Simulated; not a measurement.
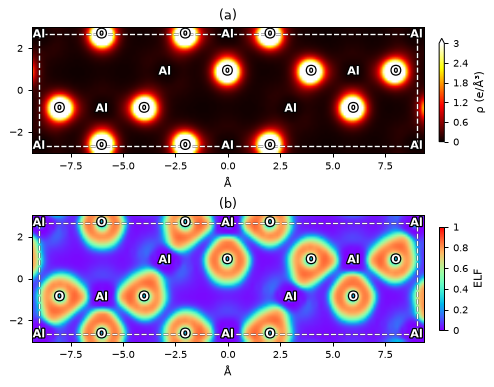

The picture shows: Al$_{2}$O$_{3}$. (a) valence electron density; (b) ELF on the (110) plane of the conventional cell.

Space group R3m; a structure from a database of computed crystals, not necessarily the ambient phase; computed pressure about −14 GPa in this cell; PAW files of the earlier set (soft_1).

Computed with DFT PBEsol, scalar-relativistic, plane waves, PAW.

In a PAW calculation such maps are meaningful between the atoms, not at the nuclei.

Input file:

```
crystal:
  lattice:
    - [1.53425, 0.8857996505, 6.0044666667]
    - [-1.53425, 0.8857996505, 6.0044666667]
    - [0.0, -1.771599301, 6.0044666667]
  atoms:
    - { symbol: Al, position: [0.8070662345, 0.8070662345, 0.8070662345] }
    - { symbol: Al, position: [0.3067220637, 0.3067220637, 0.3067220637] }
    - { symbol: O, position: [0.9717869623, 0.9717869623, 0.9717869623] }
    - { symbol: O, position: [0.4178883852, 0.4178883852, 0.4178883852] }
    - { symbol: O, position: [0.1935353343, 0.1935353343, 0.1935353343] }
basis:
  ecutwfc: 520.0
kpoints:
  mp_grid: { grid: [9, 9, 9] }
hamiltonian:
  xc: pbesol
  pseudopotentials: { kind: paw, paw: { folder: soft_1 } }
scf:
  occupations: { method: gaussian, width: 0.05 }
output:
  forces: true
  stress: true
  eigenvalues: true
  write_density: true
  write_potential: true
  elf: true
  volumetric_format: npy
```

Run with:

```sh
dft run input.yaml --threads 1 --pin off --max-ram 2048MiB --backend cpu --events-out ev --progress --plain --runs-dir out
```

Below, planes, directions and counts refer to the conventional cell (a = 3.07 Å, b = 3.07 Å, c = 18.01 Å, α = 90.00°, β = 90.00°, γ = 120.00°).

> What do the fields say about this system?

The plane passes through Al and O nuclei. Al–O (1.77 Å): the density is about 0.75 e/Å³ at the midpoint; the ELF peaks at about 0.85 in the valence shell of O, 0.7 Å from its nucleus, and is about 0.80 at the midpoint. Al–O (2.00 Å): ρ at the midpoint is about 0.49 e/Å³; the ELF peaks at about 0.85 in the valence shell of O, 0.7 Å from its nucleus, and is about 0.80 at the midpoint. Between the atoms the lowest density in this plane is 0.03 e/Å³. The ELF also peaks beside O, away from the bonds: lone-pair regions.

The PBEsol single point behind this (5 atoms in its input) took 5.9 s (wall time) on one thread of Intel Xeon 6975P-C (Granite Rapids), with a peak memory of 0.44 GiB. The host was shared, so the time is rough. The program was a development build.
